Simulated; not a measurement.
# Cost against accuracy in the optics of SnO (Romarchite), part 2 of 2

Aim: to see which settings the spectrum of SnO (Romarchite) depends on, and what each costs.

DFT, PBE, plane-wave PAW, default files, scalar-relativistic, independent-particle optical response without local fields.

So far. Step 3 (Functional LDA): The conductivity's main peak above 1 eV goes from 3.15 to 3.14 eV and the Drude plasma energy along the first axis goes from 0.476 to 0.362 eV, in 54 % of the base run's time. Step 4 (Functional r2SCAN): The conductivity's main peak above 1 eV goes from 3.15 to 3.47 eV and the Drude plasma energy along the first axis goes from 0.476 to 0.255 eV, at about the same cost.

### Step 5. Spin-orbit coupling

Spin-orbit coupling splits p, d and f bands, most on heavy atoms, and doubles the states to solve for.

This step: DFT, PBE, plane-wave PAW, default files, with spin-orbit coupling, independent-particle optical response without local fields.

input.yaml

```yaml
crystal:
  lattice:
    - [3.7986, 0.0, 0.0]
    - [0.0, 3.7986, 0.0]
    - [0.0, 0.0, 4.8408]
  atoms:
    - { symbol: Sn, position: [0.0, 0.5, 0.7631] }
    - { symbol: Sn, position: [0.5, 0.0, 0.2369] }
    - { symbol: O, position: [0.5, 0.5, 0.0] }
    - { symbol: O, position: [0.0, 0.0, 0.0] }
kpoints:
  mp_grid: { grid: [8, 8, 6] }
scf:
  occupations: { method: fermi_dirac, width: 0.05 }
hamiltonian:
  xc: pbe
  pseudopotentials: { kind: paw_fr }
magnetization:
  noncollinear: true
  spin_orbit: true
output:
  optics:
    e_range: [0, 20]
    de: 0.05
    sigma: 0.1
    drude_damping: 0.03
    nscf_kmesh: { grid: [10, 10, 8] }
    bands: { spectra_wanted_up_to: 20 }
```

On the command line:

```sh
dft run input.yaml --threads 4 --pin off --max-ram 8192MiB --backend cpu --events-out ev --progress --plain --runs-dir out
```

Numbers of over 12 decimals in the logs are rounded to 6 here.

The program printed:

```text
Engine: dft, x86_64-unknown-linux-gnu
Pseudopotentials: kind: paw_fr
Pseudopotential: Sn, paw_fr, valence charge 14, recommended cutoff 420 eV (normal), Sn.paw#standard-fr
Pseudopotential: O, paw_fr, valence charge 6, recommended cutoff 420 eV (normal), O.paw#standard-fr
Functional definition: PBE
  parameter kappa = 0.804
  parameter beta = 0.066725
  exchange = pbe_x(kappa = kappa, mu = beta*pi^2/3)
  correlation = pbe_c(beta = beta)
non-collinear run that drives no moment, with spin-orbit: no starting moment large enough to seed its density (crystal.atoms[].spin), no starting occupations that ask for one, no magnetisation constraint and no magnetic field, so the semilocal B_xc is pinned to zero
Crystal: 4 atoms, lattice volume = 69.850 Å³
Basis set: ecut = 420 eV, 1361 PW (Γ)
Bands: 48, of which v1, the nominal top of the filled ones, is band 40 counted from 1 (39 counted from 0)
Symmetry: 16 space group operations + 16 with time reversal
Magnetic group: BNS 129.412 (UNI 1072), of the structure as read, at distance tolerance 4.1e-5 Å
k-points: 60 of 384
Projection manifold: j_resolved (fully-relativistic pseudo-atomic orbitals)
Non-local potential: Sn, projectors of the file, l = 0: 2, l = 1: 4, l = 2: 4, l = 3: 4
Non-local potential: O, projectors of the file, l = 0: 2, l = 1: 4, l = 2: 2
PAW form: soft (Blöchl's): semilocal exchange-correlation on the pseudo side does not see the compensation charge
PAW one-centre angular grid: Sn, 590 points (default); XC on 64 Gauss nodes
PAW one-centre angular grid: O, 110 points (default); XC on 64 Gauss nodes
Initial density: superposition of atomic densities (chi_scale 0.1, normalization cell, long waves kept (reshape's long-wave potential 0.16 eV rms))
Initial wavefunctions: pseudopotential atomic-orbital guess
Functional: x = pbe(κ = 0.804, μ = 0.219515), c = pbe(β = 0.066725)
SCF iter   1: F=—  HF=-13188.191542 eV  |F-HF|=—  |Δ(HF+E_count)|=         —  Δρ=4.86e-2  dr2=2.16e0  dr2_m=0.00e0 (ungated)  ethr=3.10e-3  |M|=0.00e0 ∫|m|=0.00e0 μB  |m|>n=0.0e0 m-floor=0.0e0 τ_xc=0.0e0  β_m=0.30  ⟨swp⟩=7.5  Hψ=6998  notcnv=0  defer=2
preconditioner: auto → Kerker (q_TF=auto, 2.486 Å⁻¹)  [metal: Δε(μ)=0.109 eV  Ē_g=18.453 eV  σ=0.050 eV  W_gap=0.50  n_scr=18 (ndim 8)  ℏωp=28.1 eV  f_vac=0.000  D(μ)=0.13/eV (n_scr^D=0)]
spin=Noncollinear: Kerker preconditioning applied to the charge; magnetization (m_x, m_y, m_z) channels mix plain (no charge-response kernel on spin).
SCF iter   2: F=—  HF=-13187.935604 eV  |F-HF|=—  |Δ(HF+E_count)|=   2.56e-1  Δρ=3.48e-2  dr2=1.25e0  dr2_m=0.00e0 (ungated)  ethr=3.10e-3  |M|=0.00e0 ∫|m|=0.00e0 μB  |m|>n=0.0e0 m-floor=0.0e0 τ_xc=0.0e0  β_m=0.65  ⟨swp⟩=2.0  Hψ=1831  notcnv=0  defer=164
SCF iter   3: F=—  HF=-13187.623449 eV  |F-HF|=—  |Δ(HF+E_count)|=   3.12e-1  Δρ=1.04e-2  dr2=1.46e-1  dr2_m=0.00e0 (ungated)  ethr=3.10e-3  |M|=0.00e0 ∫|m|=0.00e0 μB  |m|>n=0.0e0 m-floor=0.0e0 τ_xc=0.0e0  β_m=0.66  ⟨swp⟩=2.6  Hψ=2734  notcnv=0  defer=164
SCF iter   4: F=—  HF=-13187.604523 eV  |F-HF|=—  |Δ(HF+E_count)|=   1.89e-2  Δρ=5.08e-3  dr2=2.69e-2  dr2_m=0.00e0 (ungated)  ethr=3.65e-4  |M|=0.00e0 ∫|m|=0.00e0 μB  |m|>n=0.0e0 m-floor=0.0e0 τ_xc=0.0e0  β_m=0.83  ⟨swp⟩=2.9  Hψ=2081  notcnv=0  defer=170
SCF iter   5: F=—  HF=-13187.604430 eV  |F-HF|=—  |Δ(HF+E_count)|=   9.37e-5  Δρ=1.87e-3  dr2=4.28e-3  dr2_m=0.00e0 (ungated)  ethr=6.72e-5  |M|=0.00e0 ∫|m|=0.00e0 μB  |m|>n=0.0e0 m-floor=0.0e0 τ_xc=0.0e0  β_m=0.86  ⟨swp⟩=2.0  Hψ=1965  notcnv=0  defer=170
SCF iter   6: F=—  HF=-13187.605005 eV  |F-HF|=—  |Δ(HF+E_count)|=   5.75e-4  Δρ=5.98e-4  dr2=3.57e-4  dr2_m=0.00e0 (ungated)  ethr=1.07e-5  |M|=0.00e0 ∫|m|=0.00e0 μB  |m|>n=0.0e0 m-floor=0.0e0 τ_xc=0.0e0  β_m=0.93  ⟨swp⟩=2.1  Hψ=1877  notcnv=0  defer=170
SCF iter   7: F=—  HF=-13187.605252 eV  |F-HF|=—  |Δ(HF+E_count)|=   2.47e-4  Δρ=1.56e-4  dr2=2.21e-5  dr2_m=0.00e0 (ungated)  ethr=8.93e-7  |M|=0.00e0 ∫|m|=0.00e0 μB  |m|>n=0.0e0 m-floor=0.0e0 τ_xc=0.0e0  β_m=0.96  ⟨swp⟩=2.2  Hψ=1965  notcnv=0  defer=170
SCF iter   8: F=—  HF=-13187.605264 eV  |F-HF|=—  |Δ(HF+E_count)|=   1.24e-5  Δρ=6.17e-5  dr2=2.21e-6  dr2_m=0.00e0 (ungated)  ethr=5.52e-8  |M|=0.00e0 ∫|m|=0.00e0 μB  |m|>n=0.0e0 m-floor=0.0e0 τ_xc=0.0e0  β_m=0.97  ⟨swp⟩=2.0  Hψ=2555  notcnv=0  defer=170
SCF iter   9: F=—  HF=-13187.605266 eV  |F-HF|=—  |Δ(HF+E_count)|=   1.52e-6  Δρ=1.72e-5  dr2=2.86e-7  dr2_m=0.00e0 (ungated)  ethr=5.54e-9  |M|=0.00e0 ∫|m|=0.00e0 μB  |m|>n=0.0e0 m-floor=0.0e0 τ_xc=0.0e0  β_m=0.98  ⟨swp⟩=2.0  Hψ=2563  notcnv=0  defer=170
SCF iter  10: F=—  HF=-13187.605266 eV  |F-HF|=—  |Δ(HF+E_count)|=   1.45e-7  Δρ=4.41e-6  dr2=1.47e-8  dr2_m=0.00e0 (ungated)  ethr=7.16e-10  |M|=0.00e0 ∫|m|=0.00e0 μB  |m|>n=0.0e0 m-floor=0.0e0 τ_xc=0.0e0  β_m=0.99  ⟨swp⟩=2.0  Hψ=2527  notcnv=0  defer=170
SCF iter  11: F=—  HF=-13187.605266 eV  |F-HF|=—  |Δ(HF+E_count)|=   2.96e-8  Δρ=1.06e-6  dr2=1.07e-9  dr2_m=0.00e0 (ungated)  ethr=3.69e-11  |M|=0.00e0 ∫|m|=0.00e0 μB  |m|>n=0.0e0 m-floor=0.0e0 τ_xc=0.0e0  β_m=1.00  ⟨swp⟩=2.5  Hψ=2285  notcnv=0  defer=170
SCF iter  12: F=—  HF=-13187.605266 eV  |F-HF|=—  |Δ(HF+E_count)|=   1.50e-9  Δρ=6.18e-7  dr2=2.41e-10  dr2_m=0.00e0 (ungated)  ethr=2.67e-12  |M|=0.00e0 ∫|m|=0.00e0 μB  |m|>n=0.0e0 m-floor=0.0e0 τ_xc=0.0e0  β_m=1.00  ⟨swp⟩=2.0  Hψ=2526  notcnv=0  defer=170
SCF iter  13: F=—  HF=-13187.605266 eV  |F-HF|=—  |Δ(HF+E_count)|=  1.66e-10  Δρ=3.74e-7  dr2=1.25e-10  dr2_m=0.00e0 (ungated)  ethr=1.00e-12  |M|=0.00e0 ∫|m|=0.00e0 μB  |m|>n=0.0e0 m-floor=0.0e0 τ_xc=0.0e0  β_m=0.95  ⟨swp⟩=2.0  Hψ=2444  notcnv=0  defer=170
SCF iter  14: F=—  HF=-13187.605266 eV  |F-HF|=—  |Δ(HF+E_count)|=  7.28e-12  Δρ=1.24e-7  dr2=1.05e-11  dr2_m=0.00e0 (ungated)  ethr=1.00e-12  |M|=0.00e0 ∫|m|=0.00e0 μB  |m|>n=0.0e0 m-floor=0.0e0 τ_xc=0.0e0  β_m=0.98  ⟨swp⟩=8.1  Hψ=4942  notcnv=0
SCF iter  15: F=-13187.605266 eV  HF=-13187.605266 eV  |F-HF|=1.82e-12  |Δ(HF+E_count)|=    0.00e0  Δρ=3.18e-8  dr2=9.19e-13  dr2_m=0.00e0 (ungated)  ethr=1.00e-12  |M|=0.00e0 ∫|m|=0.00e0 μB  |m|>n=0.0e0 m-floor=0.0e0 τ_xc=0.0e0  ⟨swp⟩=2.7  Hψ=2952  notcnv=0
SCF 1 converged in 15 iterations: F = -13187.605266 eV  dr2 = 9.19e-13
[...]
NSCF: frozen V_eff on 105 k-points
```

The job ended after 14 min (4 threads of Intel Xeon Platinum 8488C (Sapphire Rapids), shared host; peak memory 3.9 GiB).

The run was cut off at the time limit after its SCF cycle had converged; no result of it is taken.

### Step 6. The ladder

Missteps, static runs and runs along another axis are left out of this table.

Times are for 4 threads of Intel Xeon Platinum 8488C (Sapphire Rapids), shared host. Results by setting:

| no. | run | Drude plasma energy, first axis (eV) | main peak of the optical conductivity above 1 eV, first axis (eV) | time | memory (GiB) |
| --- | --- | --- | --- | --- | --- |
| 1 | spectrum | 0.4756 | 3.155 | 60 s | 1.6 |
| 2 | functional LDA | 0.3623 | 3.138 | 33 s | 1.6 |
| 3 | functional r2SCAN | 0.2553 | 3.468 | 50 s | 1.8 |

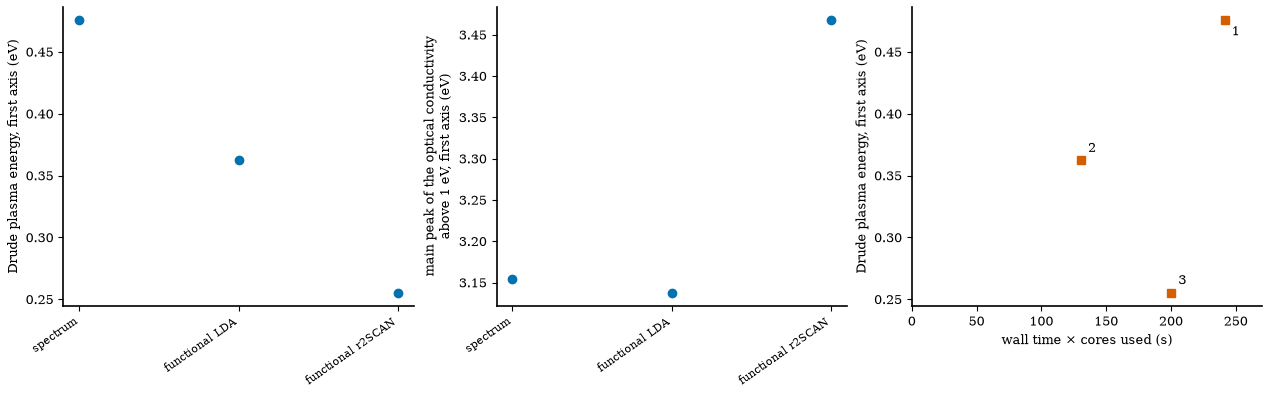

The series as plots; the last panel sets the first result against cost, with the runs numbered as in the table.

### Step 7. Results

```yaml
main_peak_of_the_optical_conductivity_above_1_ev_first_axis: 3.15 eV
drude_plasma_energy_first_axis: 0.476 eV
```

What this shows: The Drude plasma energy along the first axis moves most in “functional r2SCAN” (-46 %) and “functional LDA” (-24 %). Along x the bare Drude plasma energy is 0.5 eV; Re ε first rises through zero at 0.16 eV, far lower, because interband transitions screen the carriers. Across the runs of step 6 the Drude plasma energy, first axis runs from 0.255 eV (functional r2SCAN) to 0.476 eV (spectrum), while the wall time spans a factor of 1.8. In the base run ε includes the program's bounded estimate of what the bands above those summed add. The carriers' damping of 0.03 eV is typed, not computed; at 0.8 eV the carriers give 100 % of Im ε along the first axis; the rest comes from the sum over bands, which at low energy also holds close bands and the noise of the mesh. Spin-orbit coupling is left out of the base run although heavy atoms are present. The gap is so small that the smearing puts carriers across it; at a true gap they would be absent, and excitons are missing too. The Fermi-Dirac width of 0.05 eV acts as an electron temperature of 580 K in the carriers' term. Besides steps told in other documents, this task had 1 step that ran out of time; those not told in a step above aren't shown.

[Logs are printed without paths, hosts, clocks, repeated set-up lines and the standing remarks that a program may print on its own settings, such as how far it seeks lower states.]

[Hosts, paths, dates, database ids (printed as entryN), source tags and the programs' standing remarks are cut or masked in the printed files.]
